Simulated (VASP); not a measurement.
## Cu2SeS: pressure against volume, fitted and tested on a withheld row

System: Cu2SeS, 1 Se, 2 Cu and 1 S in the cell, space group P-4m2. It takes the structure of a Materials Project entry for Mg2SeS (space group 115 there), with some of its atoms replaced by other elements, volume scaled by an estimate. From the study “Cu2SeS with AM05: from relaxation to properties”.

Method: AM05, no spin polarisation; plane waves and PAW (Se, Cu, S); invented cell; AM05, no spin polarisation; plane waves and PAW (Se, Cu, S); invented cell (VASP 6.6.1). Settings shared by all rows: PAW datasets (Se, Cu, S), PAW release PBE 64, 6×6×5 k-mesh, ENCUT 400 eV, ISMEAR 0, SIGMA 0.05 eV. Spin-orbit coupling is left out; it would split some degenerate bands. The k-sampling is coarse for a metal, so the Fermi level, pressures and the shape of the cell carry errors. Magnetism was not tested. Modes at Γ alone can't show that the crystal is stable at other wave vectors. All values are for a static lattice at zero temperature.

Each row is one run; the cell is scaled evenly and the fractional positions agree within 0.0002.

Computed values, one withheld:

| volume (Å³/atom) | pressure (GPa) |
| --- | --- |
| 17.17 | ? |
| 17.535 | 3.94 |
| 17.9 | 1.89 |
| 18.265 | 0.08 |
| 18.631 | -1.59 |
| 18.996 | -3.04 |
| 19.361 | -4.29 |

**Question.** What pressure should the row at volume = 17.17 Å³/atom hold? Fit a suitable law to the other rows.

**Law.** The bulk modulus is B = −dP/d ln V, and it changes with volume, so the pressure is fitted as a parabola in u = ln(V/18.265). In symbols, P = c0 + c1 u + c2 u², with pressure in GPa.

**Fit.** Least squares on 6 rows gives c0 = 0.059846, c1 = -86.7765 and c2 = 205.875.

| volume (Å³/atom) | u | computed | fit | computed − fit |
| --- | --- | --- | --- | --- |
| 17.535 | -0.040788 | 3.94 | 3.942 | -0.002 |
| 17.9 | -0.020186 | 1.89 | 1.895 | -0.005 |
| 18.265 | 0 | 0.08 | 0.060 | 0.020 |
| 18.631 | 0.01984 | -1.59 | -1.581 | -0.009 |
| 18.996 | 0.039242 | -3.04 | -3.028 | -0.012 |
| 19.361 | 0.058274 | -4.29 | -4.298 | 0.008 |

At V = 18.265, where u = 0, the slope gives B = −dP/d ln V = 86.8 GPa. The fit crosses zero pressure at u = 6.9e-4, V = 18.28 Å³/atom.

Shape and fractional positions are held, so this modulus can lie above that of a cell free to relax.

**Prediction.** At volume = 17.17 Å³/atom, u = -0.061823, so the law predicts 6.211 GPa. The computed value is 6.23 GPa, 0.019 above the prediction (0.3 % of it). The row lies beyond the fitted rows, so this is an extrapolation. The miss is 1.7 times the rms residual of the fit, 0.011.

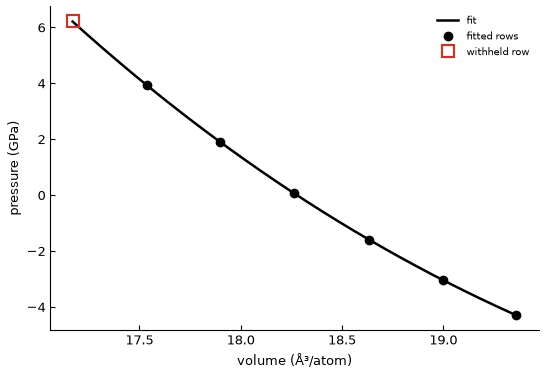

The rows, the fitted law and the withheld row.

Measured cost of this study's runs, whether or not they are used above (VASP, SCF, AM05, Cu2SeS, 4 atoms, k-mesh 6×6×5, cutoff 400 eV): 7 runs, 7.4 to 15 s each, on 2 MPI ranks of Intel Xeon 6975P-C (Granite Rapids), shared host.

[Hosts, paths, dates, database ids (printed as entryN), source tags and the programs' standing remarks are cut or masked in the printed files.]

[A measured line is paired with the nearest computed mode of its activity, which favours agreement.]

[In band tables of VASP the shares of atoms and orbitals are scaled to a sum of 1 inside the atoms' spheres.]
